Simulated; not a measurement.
## Tl: field-gradient calculation

The run: field-gradient calculation of Tl (2 atoms in the cell). Method and program: DFT, PBE, plane-wave PAW, default files, scalar-relativistic, no spin polarisation.

The structure derives from an entry of the Crystallography Open Database. Figures and captions count atoms from 1; the log counts them from 0 in places.

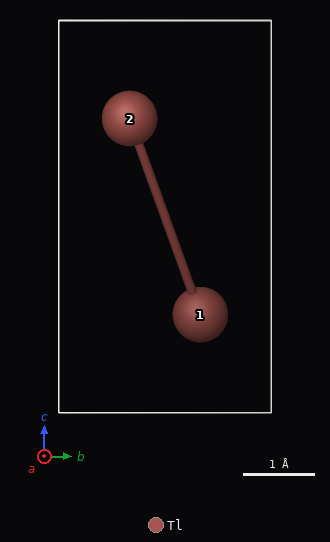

Fig. 1: The structure (ball-and-stick view of the cell of the calculation, along the a axis; atoms are numbered from 1 in the order of the input).

## Input
```yaml
crystal:
  lattice:
    - [3.4559983565, 0.0, 0.0]
    - [-1.7279991783, 2.9929823722, 0.0]
    - [0.0, 0.0, 5.525]
  atoms:
    - { symbol: Tl, position: [0.3333333333, 0.6666666667, 0.25] }
    - { symbol: Tl, position: [0.6666666667, 0.3333333333, 0.75] }
kpoints:
  mp_grid: { grid: [10, 10, 6] }
scf:
  occupations: { method: fermi_dirac, width: 0.05 }
hamiltonian:
  xc: pbe
  pseudopotentials: { kind: paw }
output:
  forces: true
  stress: true
  populations: true
  efg: { contact_densities: true }
```

Run as:
```bash
dft run input.yaml --threads 1 --pin off --max-ram 3072MiB --backend cpu --events-out ev --progress --plain --runs-dir out
```

## Output
```
Tl: output.efg is read without spin–orbit coupling, which moves field gradients at and beside such atoms by some per cent and up to a factor of two; PAW files take it under magnetization.noncollinear and magnetization.spin_orbit
Engine: dft, aarch64-unknown-linux-gnu
Pseudopotentials: kind: paw
Pseudopotential: Tl, paw, valence charge 13, recommended cutoff 420 eV (normal), Tl.paw
Functional definition: PBE
  parameter kappa = 0.804
  parameter beta = 0.06672455060314922
  exchange = pbe_x(kappa = kappa, mu = beta*pi^2/3)
  correlation = pbe_c(beta = beta)
Crystal: 2 atoms, lattice volume = 57.149 Å³
Basis set: ecut = 420 eV, 1105 PW (Γ), exchange–correlation on 48×48×80 points (8 copies of the dense FFT grid, shifted against one another)
Bands: 17, of which v1, the nominal top of the filled ones, is band 13 counted from 1 (12 counted from 0)
Symmetry: 24 space group operations
Space group: P63/mmc (ITA 194), of the structure as read, at distance tolerance 3.9e-5 Å
k-points: 56 of 600
Non-local potential: Tl, projectors of the file, l = 0: 2, l = 1: 2, l = 2: 2, l = 3: 1
PAW form: soft (Blöchl's): semilocal exchange-correlation on the pseudo side does not see the compensation charge
PAW one-centre angular grid: Tl, 590 points (default); XC on 64 Gauss nodes
Initial density: superposition of atomic densities (neutral atoms: chi_scale 0, normalization atom), corrected by the library's trained network
Initial wavefunctions: pseudopotential atomic-orbital guess
Functional: x = pbe(κ = 0.804, μ = 0.2195149727645171), c = pbe(β = 0.06672455060314922)
SCF iter   1: F=—  HF=-22888.265998 eV  |F-HF|=—  |Δ(HF+E_count)|=         —  Δρ=9.50e-4  dr2=7.81e-4  ethr=1.77e-3  ⟨swp⟩=6.1  Hψ=4784  notcnv=0
preconditioner: auto → Resta (q_TF=auto, 2.393 Å⁻¹)  ε∞=4.3  [insulator: Δε(μ)=0.122 eV  Ē_g=13.782 eV  σ=0.050 eV  W_gap=0.54  n_scr=22 (ndim 8)  ℏωp=25.0 eV  f_vac=0.000  D(μ)=0.86/eV (n_scr^D=2)  ε∞_Penn≈4.3]
SCF iter   2: F=—  HF=-22888.264197 eV  |F-HF|=—  |Δ(HF+E_count)|=   1.80e-3  Δρ=6.06e-4  dr2=3.09e-4  ethr=3.00e-6  ⟨swp⟩=2.0  Hψ=1982  notcnv=0
SCF iter   3: F=—  HF=-22888.264170 eV  |F-HF|=—  |Δ(HF+E_count)|=   2.72e-5  Δρ=1.72e-4  dr2=1.84e-5  ethr=1.19e-6  ⟨swp⟩=2.4  Hψ=1470  notcnv=0
SCF iter   4: F=—  HF=-22888.264164 eV  |F-HF|=—  |Δ(HF+E_count)|=   6.26e-6  Δρ=6.13e-5  dr2=1.26e-6  ethr=7.07e-8  ⟨swp⟩=2.3  Hψ=1633  notcnv=0
SCF iter   5: F=—  HF=-22888.264164 eV  |F-HF|=—  |Δ(HF+E_count)|=   2.85e-7  Δρ=2.03e-5  dr2=1.85e-7  ethr=4.83e-9  ⟨swp⟩=2.0  Hψ=1675  notcnv=0
SCF iter   6: F=-22888.264164 eV  HF=-22888.264164 eV  |F-HF|=1.51e-8  |Δ(HF+E_count)|=   5.69e-8  Δρ=6.44e-6  dr2=1.86e-8  ethr=3.85e-10  ⟨swp⟩=4.4  Hψ=2937  notcnv=0
SCF 1 converged in 6 iterations: F = -22888.264164 eV  dr2 = 1.86e-8
  greatest PAW one-centre occupation: 0.962 electrons in one spin orbital (limit 2), on the Tl atom at site 1 (counted from 0), in its partial waves of l = 2
SCF converged after 6 iterations
Free energy (F): -22888.264164 eV
Harris-Foulkes:  -22888.264164 eV  (|F-HF|=1.51e-8)
Internal energy: -22888.256968 eV  (E = F + TS)
E sigma→0 (E₀):  -22888.260566 eV
Entropy (-TS):   -0.007196 eV (-3.598 meV/atom)
Fermi energy:    10.500170 eV
--- Per-component energies (eV) ---
  E_band       = 16.303723
  E_kinetic    = 667.883907
  E_local      = -1747.359145  (includes V_loc(G=0)·N_el)
  E_nonlocal   = 634.281149
  E_hartree    = 645.867969
  E_xc         = -461.886899
  E_vxc        = -284.871509  (∫ρ·V_xc dr)
  E_paw        = -20328.233116  (= ΣΔE_a)
  E_vpaw       = -545.360201  (= ΣTr[D̂ρ^β])
  E_aug_tail   = 0.000067  (compensation charges beyond the density's cutoff)
  E_ewald      = -2298.810900
  E_smearing   = -0.007196  (= −TS)
  E_closure    = -0.000000  (closes the sum)
  Σ components = -22888.264164   (vs F -22888.264164, Δ=0.00e0)
--- Forces (eV/Å), atoms counted from 1 ---
  atom   1  Tl    -0.00000000     0.00000000     0.00000000
  atom   2  Tl     0.00000000    -0.00000000     0.00000000
  max |Σ_I F_I| component: 9.25e-18 eV/Å
--- Stress (GPa, compression-positive) ---
        2.823565      -0.000000       0.000000
       -0.000000       2.823565       0.000000
        0.000000       0.000000       3.639832
  P = ⅓ Tr σ = 3.0957 GPa (30.957 kbar)
--- PAW observables at the nuclei: V_zz in 10²¹ V/m², potentials from the cell's mean, atoms counted from 1 ---
  atom   1  Tl V_zz =    -4.947975   η = 0.0000   by run symmetry: allowed
            electrostatic potential = -17135.838110 V   contact ρ = 15283747.049476 e/Å³
  atom   2  Tl V_zz =    -4.947975   η = 0.0000   by run symmetry: allowed
            electrostatic potential = -17135.838110 V   contact ρ = 15283747.049476 e/Å³
--- Band table (eV; the first three rows and the last of 56) ---
  k-point 0: bands = ["-1.3913", "-1.1609", "-1.1501", "-1.1501", "-1.0966", "-1.0966", "-1.0263", "-1.0263", "-0.6888", "-0.6888", "0.3808", "5.3245", "7.5868", "18.4099", "18.4099", "20.4859", "20.4859"]
  k-point 1: bands = ["-1.3717", "-1.1735", "-1.1735", "-1.1668", "-1.1121", "-1.1121", "-0.9766", "-0.9766", "-0.6992", "-0.6992", "0.5341", "4.3230", "8.8903", "18.5314", "18.5314", "19.5335", "20.3412"]
  k-point 2: bands = ["-1.3194", "-1.1957", "-1.1921", "-1.1921", "-1.1480", "-1.1480", "-0.8861", "-0.8861", "-0.7346", "-0.7346", "1.0091", "2.9498", "11.1663", "16.6361", "18.8783", "18.8783", "19.9346"]
  k-point 55: bands = ["-1.3200", "-1.3200", "-1.0987", "-1.0987", "-1.0067", "-1.0067", "-0.9091", "-0.9091", "-0.6689", "-0.6689", "6.1645", "6.1645", "9.4630", "9.4630", "11.0531", "11.0531", "17.9110"]
--- Löwdin populations: 2 sites ---
  site symbol       q [e]
     0     Tl     12.9815
     1     Tl     12.9815
  spilling = 0.001424 (of n_electrons = 26.000000)
```

## File populations.tsv
```
# site	symbol	l	j	q
# orbitals = lowdin
# n_electrons = 26.000000
# spilling = 0.001424
0	Tl	0_6S	-	1.528848
0	Tl	1_6P	-	1.486556
0	Tl	2_5D	-	9.966087
1	Tl	0_6S	-	1.528848
1	Tl	1_6P	-	1.486556
1	Tl	2_5D	-	9.966087
```

## Key numbers

```tsv
quantity	value
outcome	converged
space group (tolerance 0.01 Å)	P6₃/mmc (194)
electrons treated	26
free energy	−22888.2642 eV
Fermi energy	10.500 eV
pressure	3.10 GPa
field gradient V_zz (10²¹ V/m²)	Tl −4.95, Tl −4.95
largest force (length of the vector)	under 0.001 eV/Å
hardware	1 thread of Arm Neoverse V2, 112 GiB of memory available, shared host
wall time	3.9 s
peak memory	0.38 GiB
```

The program warns: the field gradients leave out spin–orbit coupling. Spin–orbit coupling is left out, which matters for Tl.
